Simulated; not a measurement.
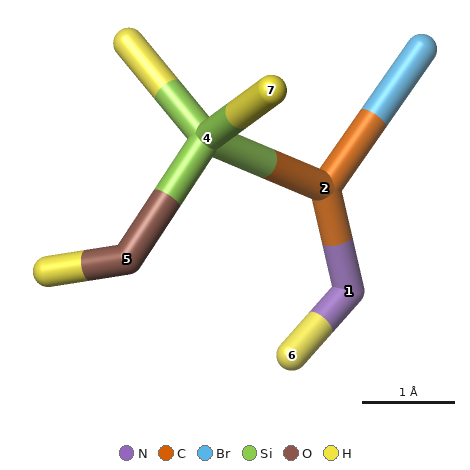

*The starting structure (stick view, seen at a tilt; atoms are numbered from 1 in the order of the input).*

Bond lengths as drawn: Br–C 1.94 Å, C–N 1.25 Å, C–Si 1.89 Å, H–N 1.02 Å, H–O 0.96 Å, H–Si 1.48 Å and O–Si 1.64 Å.

## Molecular dynamics, with input and output: CH$_{4}$BrNOSi (part 1 of 2)

- system: CH$_{4}$BrNOSi
- method: UKS BLYP/6-31G*

The geometry comes from this level: PBE0-D4/def2-TZVP. Figures and captions count atoms from 1; the log counts them from 0 in places.

Input:
```yaml
crystal:
  periodic: [false, false, false]
  atoms:
    - {symbol: N, position_ang: [0.468384, 1.490293, 1.248876]}
    - {symbol: C, position_ang: [0.822135, 0.439650, 0.676012]}
    - {symbol: Br, position_ang: [2.553246, -0.312382, 1.107158]}
    - {symbol: Si, position_ang: [-0.053635, -0.617318, -0.618444]}
    - {symbol: O, position_ang: [-1.520119, 0.064480, -0.916791]}
    - {symbol: H, position_ang: [-0.456641, 1.777711, 0.920276]}
    - {symbol: H, position_ang: [0.752995, -0.582248, -1.855984]}
    - {symbol: H, position_ang: [-0.183348, -1.992527, -0.078662]}
    - {symbol: H, position_ang: [-2.294518, -0.313961, -0.499642]}
basis:
  gaussian: {orbitals: "6-31G*"}
magnetization: {spin_polarized: true, initial_magnetization: 0}
hamiltonian: {xc: {name: BLYP}}
md: {timestep: 2 fs, n_steps: 30, ensemble: nvt_langevin, temperature: 1500, initial_velocities: maxwell_boltzmann, friction: 0.01, seed: 62}
```

Run on 4 threads of Arm Neoverse V2, 23 GiB of memory available, shared host.

Launched with:
```bash
dft run in.yaml --threads 4 --pin off --events-out ev --progress --plain --max-ram 10444MiB
```

What the program printed:
```
Functional definition: BLYP
  name "BLYP"
  cite "Becke, Phys. Rev. A 38, 3098 (1988) doi:10.1103/PhysRevA.38.3098"
  cite "Lee, Yang & Parr, Phys. Rev. B 37, 785 (1988) doi:10.1103/PhysRevB.37.785"
  parameter beta = 0.0042
  parameter a = 0.04918
  parameter b = 0.132
  parameter c = 0.2533
  parameter d = 0.349
  exchange = b88_x(beta = beta)
  correlation = lyp_c(a = a, b = b, c = c, d = d)
1214 factors; their error is unknown
mean field evaluation 1: about -82541.2928 eV, gradient 5.7e1 eV
mean field evaluation 2: about -82459.8842 eV, gradient 1.3e2 eV
mean field evaluation 4: about -82552.0924 eV, gradient 2.2e1 eV
mean field evaluation 8: about -82554.0874 eV, gradient 2.6e-1 eV
mean field evaluation 16: about -82554.0161 eV, gradient 2.3e-4 eV
mean field -82554.01614030 eV, -3033.8041360340 hartree, gradient 1.4e-5 eV, S^2 0.000000; 0 other end points of the search recorded, 0 dependent functions left out
the calculation of the forces begins
reference -82554.01646723 eV, -3033.8041480487 hartree; 37, 37 occupied and 70, 70 virtual orbitals, 1214 factors
md step     0: t =     0.00 fs  T =  1333.3 K  F+E_penalty+E_count = -82554.01614030 eV  E_kin = 1.551120 eV  (32 SCF iters)
these checks for a lower state are left out or cut short: starts, cluster_reference, orbital_swaps, neighbouring_geometries, increment
1214 factors; their error is unknown
mean field -82553.94464892 eV, -3033.8015087742 hartree, gradient 6.0e-6 eV, S^2 0.000000; 0 other end points of the search recorded, 0 dependent functions left out
the calculation of the forces begins
reference -82553.94497496 eV, -3033.8015207561 hartree; 37, 37 occupied and 70, 70 virtual orbitals, 1214 factors
md step     1: t =     2.00 fs  T =  1220.4 K  F+E_penalty+E_count = -82553.94464892 eV  E_kin = 1.419793 eV  (33 SCF iters)
[... from here on the SCF iterations and repeated set-up lines of each step are left out, up to the last step ...]
md step     2: t =     4.00 fs  T =  1333.3 K  F+E_penalty+E_count = -82553.85223147 eV  E_kin = 1.551137 eV  (34 SCF iters)
md step     3: t =     6.00 fs  T =  1141.3 K  F+E_penalty+E_count = -82553.61490450 eV  E_kin = 1.327703 eV  (33 SCF iters)
md step     4: t =     8.00 fs  T =   958.1 K  F+E_penalty+E_count = -82553.52102783 eV  E_kin = 1.114636 eV  (34 SCF iters)
md step     5: t =    10.00 fs  T =   809.4 K  F+E_penalty+E_count = -82553.30236754 eV  E_kin = 0.941616 eV  (34 SCF iters)
md step     6: t =    12.00 fs  T =   852.9 K  F+E_penalty+E_count = -82553.23407051 eV  E_kin = 0.992261 eV  (33 SCF iters)
md step     7: t =    14.00 fs  T =   944.1 K  F+E_penalty+E_count = -82553.24414826 eV  E_kin = 1.098344 eV  (34 SCF iters)
md step     8: t =    16.00 fs  T =   991.3 K  F+E_penalty+E_count = -82553.26660407 eV  E_kin = 1.153177 eV  (34 SCF iters)
md step     9: t =    18.00 fs  T =  1074.7 K  F+E_penalty+E_count = -82553.37151298 eV  E_kin = 1.250218 eV  (34 SCF iters)
md step    10: t =    20.00 fs  T =   881.6 K  F+E_penalty+E_count = -82553.26581726 eV  E_kin = 1.025564 eV  (34 SCF iters)
md step    11: t =    22.00 fs  T =   899.1 K  F+E_penalty+E_count = -82553.37562621 eV  E_kin = 1.045902 eV  (34 SCF iters)
md step    12: t =    24.00 fs  T =   853.0 K  F+E_penalty+E_count = -82553.26890395 eV  E_kin = 0.992315 eV  (35 SCF iters)
md step    13: t =    26.00 fs  T =   906.6 K  F+E_penalty+E_count = -82553.32501296 eV  E_kin = 1.054690 eV  (34 SCF iters)
md step    14: t =    28.00 fs  T =  1065.3 K  F+E_penalty+E_count = -82553.23177437 eV  E_kin = 1.239363 eV  (34 SCF iters)
md step    15: t =    30.00 fs  T =  1015.8 K  F+E_penalty+E_count = -82553.21623885 eV  E_kin = 1.181715 eV  (34 SCF iters)
md step    16: t =    32.00 fs  T =   831.0 K  F+E_penalty+E_count = -82552.91789520 eV  E_kin = 0.966722 eV  (34 SCF iters)
md step    17: t =    34.00 fs  T =   847.8 K  F+E_penalty+E_count = -82552.83849294 eV  E_kin = 0.986299 eV  (33 SCF iters)
md step    18: t =    36.00 fs  T =   621.9 K  F+E_penalty+E_count = -82552.62856344 eV  E_kin = 0.723468 eV  (34 SCF iters)
md step    19: t =    38.00 fs  T =   718.3 K  F+E_penalty+E_count = -82552.79262547 eV  E_kin = 0.835631 eV  (34 SCF iters)
md step    20: t =    40.00 fs  T =   909.8 K  F+E_penalty+E_count = -82552.86216304 eV  E_kin = 1.058428 eV  (33 SCF iters)
md step    21: t =    42.00 fs  T =  1362.7 K  F+E_penalty+E_count = -82553.27162030 eV  E_kin = 1.585293 eV  (34 SCF iters)
md step    22: t =    44.00 fs  T =  1430.6 K  F+E_penalty+E_count = -82553.35030191 eV  E_kin = 1.664222 eV  (35 SCF iters)
md step    23: t =    46.00 fs  T =  1561.5 K  F+E_penalty+E_count = -82553.37990392 eV  E_kin = 1.816530 eV  (34 SCF iters)
md step    24: t =    48.00 fs  T =  1423.5 K  F+E_penalty+E_count = -82553.12568473 eV  E_kin = 1.656065 eV  (35 SCF iters)
md step    25: t =    50.00 fs  T =  1177.6 K  F+E_penalty+E_count = -82552.95224929 eV  E_kin = 1.369986 eV  (34 SCF iters)
md step    26: t =    52.00 fs  T =   877.6 K  F+E_penalty+E_count = -82552.68253255 eV  E_kin = 1.020924 eV  (34 SCF iters)
md step    27: t =    54.00 fs  T =  1043.5 K  F+E_penalty+E_count = -82552.79454036 eV  E_kin = 1.213999 eV  (34 SCF iters)
md step    28: t =    56.00 fs  T =   864.7 K  F+E_penalty+E_count = -82552.68135499 eV  E_kin = 1.005975 eV  (34 SCF iters)
md step    29: t =    58.00 fs  T =  1048.6 K  F+E_penalty+E_count = -82552.81630386 eV  E_kin = 1.219851 eV  (34 SCF iters)
these checks for a lower state are left out or cut short: starts, cluster_reference, orbital_swaps, neighbouring_geometries, increment
1214 factors; their error is unknown
mean field -82552.83272488 eV, -3033.7606463197 hartree, gradient 1.4e-5 eV, S^2 0.000000; 0 other end points of the search recorded, 0 dependent functions left out
the calculation of the forces begins
reference -82552.83305609 eV, -3033.7606584914 hartree; 37, 37 occupied and 70, 70 virtual orbitals, 1214 factors
1214 factors; their error is unknown
mean field evaluation 256: about -82551.0077 eV, gradient 1.9e1 eV
mean field -82552.83272488 eV, -3033.7606463197 hartree, gradient 1.6e-5 eV, S^2 0.000000; 1 other end points of the search recorded, 0 dependent functions left out
the calculation of the forces begins
reference -82552.83305609 eV, -3033.7606584914 hartree; 37, 37 occupied and 70, 70 virtual orbitals, 1214 factors
md step    30: t =    60.00 fs  T =   992.6 K  F+E_penalty+E_count = -82552.83272488 eV  E_kin = 1.154736 eV  (33 SCF iters)
```

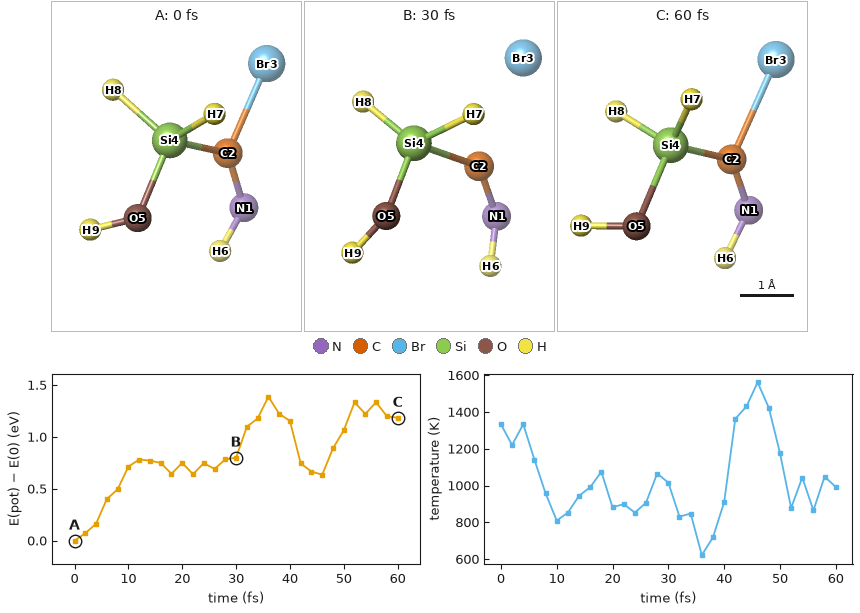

*Frames of the molecular dynamics (ball-and-stick, seen at a tilt) above the curves, on which the letters mark them.*

The trajectory kept here has 31 frames over 60 fs. The temperature starts at 1333 K, ranges from 622 to 1561 K and averages 1045 K over the second half. The potential energy ends 1.183 eV above its first value. After an unweighted best fit of the last frame on the first, the root-mean-square displacement is 0.36 Å.

```
Total energy: -82552.83305609 eV, -3033.7606584914 hartree
Atom 0 at     0.291907     1.253558     1.641762 Å, force    -1.349736    -0.054938    -0.422421 eV/Å
Atom 1 at     0.608400     0.411820     0.760959 Å, force     0.874083     0.765570     0.123057 eV/Å
Atom 2 at     2.691266    -0.186033     0.884258 Å, force    -1.062273     0.097000    -0.275139 eV/Å
Atom 3 at    -0.297069    -0.591478    -0.589003 Å, force    -2.719777     0.584678    -1.238465 eV/Å
Atom 4 at    -2.083824    -0.061908    -1.154381 Å, force     1.392024    -3.360529     2.831092 eV/Å
Atom 5 at    -0.746672     1.508597     1.537300 Å, force     1.142183    -0.111007     0.197915 eV/Å
Atom 6 at     0.309057    -0.811955    -1.912647 Å, force     0.576495     0.293894    -0.049309 eV/Å
Atom 7 at    -0.273883    -1.817335     0.199428 Å, force    -0.401687    -0.821124     0.148693 eV/Å
Atom 8 at    -2.658458    -0.880631    -0.713689 Å, force     1.548688     2.606455    -1.315424 eV/Å
Dipole moment:    -0.581082    -0.254968    -0.079474 e Å
```

Trajectory as extended XYZ (Å, eV, eV/Å), 22 of the 31 frames kept, from step=0 to step=30:
```
9
Properties=species:S:1:pos:R:3:forces:R:3 step=0 time_fs=0.0 energy=-82554.01614 temperature=1333.3
N     0.4684    1.4903    1.2489    0.0361   1.2214   0.9301
C     0.8221    0.4396    0.6760   -0.2522  -0.7677  -0.7123
Br    2.5532   -0.3124    1.1072    1.0092  -0.3963   0.2899
Si   -0.0536   -0.6173   -0.6184    0.6018  -0.4899  -0.0027
O    -1.5201    0.0645   -0.9168   -0.2551   0.8326  -0.6268
H    -0.4566    1.7777    0.9203   -0.5263   0.1943  -0.1652
H     0.7530   -0.5822   -1.8560    0.0957  -0.0041  -0.1840
H    -0.1833   -1.9925   -0.0787    0.0064  -0.2331   0.0707
H    -2.2945   -0.3140   -0.4996   -0.7156  -0.3572   0.4002
9
Properties=species:S:1:pos:R:3:forces:R:3 step=1 time_fs=2.0 energy=-82553.94465 temperature=1220.4
N     0.4630    1.4998    1.2743    0.2749   0.5232   0.8652
C     0.8028    0.4441    0.6897   -0.0338  -0.1835  -0.5560
Br    2.5660   -0.3123    1.1045    0.7011  -0.2489   0.1625
Si   -0.0500   -0.6142   -0.6159   -0.4899   0.0646  -0.7954
O    -1.5523    0.0591   -0.9436   -1.8650  -0.5951   0.9715
H    -0.4854    1.7907    1.0343   -0.5216   0.1835  -0.3704
H     0.6457   -0.6913   -1.9412    0.2117   0.1925   0.3023
H    -0.2386   -1.9447   -0.0691    0.0714  -0.8233   0.3983
H    -2.3428   -0.3752   -0.4441    1.6511   0.8869  -0.9781
9
Properties=species:S:1:pos:R:3:forces:R:3 step=3 time_fs=6.0 energy=-82553.61490 temperature=1141.3
N     0.4509    1.5244    1.3449   -0.7974  -0.5134  -0.0122
C     0.7650    0.4671    0.7112    0.2232   0.9177   0.0195
Br    2.5922   -0.3137    1.0995    0.0634   0.0298  -0.0421
Si   -0.0460   -0.6145   -0.6181   -2.1765   0.0932  -1.7698
O    -1.6286    0.0509   -0.9950    3.1034   0.9072  -0.8864
H    -0.5575    1.8332    1.1992    0.9973  -0.3052  -0.3118
H     0.4427   -0.8817   -2.0653    0.5040   0.5359   1.0908
H    -0.2987   -1.9271   -0.0126    0.1674  -0.4795   0.3945
H    -2.2456   -0.4095   -0.4747   -2.0848  -1.1857   1.5175
9
Properties=species:S:1:pos:R:3:forces:R:3 step=4 time_fs=8.0 energy=-82553.52103 temperature=958.1
N     0.4377    1.5383    1.3757    0.2618  -1.2348  -0.1718
C     0.7483    0.4874    0.7236    0.3284   0.9911   0.0732
Br    2.6052   -0.3152    1.0977   -0.2004   0.1466  -0.0923
Si   -0.0522   -0.6202   -0.6196   -2.7458  -0.1335  -1.2755
O    -1.6599    0.0535   -1.0197    2.1900  -0.2024   0.3435
H    -0.5404    1.8468    1.2446    0.0071   0.0329  -0.4278
H     0.3422   -0.9531   -2.0690    0.8044   0.5698   0.9012
H    -0.3126   -1.9418    0.0405    0.2458   0.0641   0.1549
H    -2.2610   -0.4450   -0.4579   -0.8913  -0.2338   0.4946
9
Properties=species:S:1:pos:R:3:forces:R:3 step=6 time_fs=12.0 energy=-82553.23407 temperature=852.9
N     0.4241    1.5569    1.4274    0.1174  -0.7304   0.0380
C     0.7127    0.5333    0.7574    0.6531  -0.2194  -0.7118
Br    2.6294   -0.3141    1.0938   -0.5155   0.2725  -0.1437
Si   -0.0778   -0.6354   -0.6223   -3.3600  -0.0305   0.9950
O    -1.7170    0.0556   -1.0643    0.9235  -2.0312   2.4294
H    -0.5471    1.8748    1.3039   -0.1543   0.1830  -0.3110
H     0.2759   -0.9873   -1.9857    1.2759   0.2438  -0.4867
H    -0.3220   -1.9878    0.1456    0.3135   0.9970  -0.4387
H    -2.3072   -0.4755   -0.3962    0.7464   1.3151  -1.3706
9
Properties=species:S:1:pos:R:3:forces:R:3 step=7 time_fs=14.0 energy=-82553.24415 temperature=944.1
N     0.4226    1.5570    1.4557   -1.4331   0.7187   0.3451
C     0.6938    0.5605    0.7725    0.8620  -1.4020  -1.4785
Br    2.6414   -0.3110    1.0926   -0.6112   0.2799  -0.1500
Si   -0.0961   -0.6440   -0.6214   -3.1019   0.6325   1.1345
O    -1.7484    0.0518   -1.0790    3.4091  -0.3981   0.0897
H    -0.5743    1.9134    1.3096    1.0951  -0.2744  -0.0199
H     0.3222   -0.9800   -1.9616    1.1809   0.2187  -0.6033
H    -0.2876   -1.9650    0.1675    0.1236   0.7601  -0.3724
H    -2.2810   -0.4097   -0.4438   -1.5246  -0.5354   1.0549
```

The run behind this (9 atoms in its input) took 49 s of wall time on 4 threads of Arm Neoverse V2. The machine was shared, and the program was a development build.
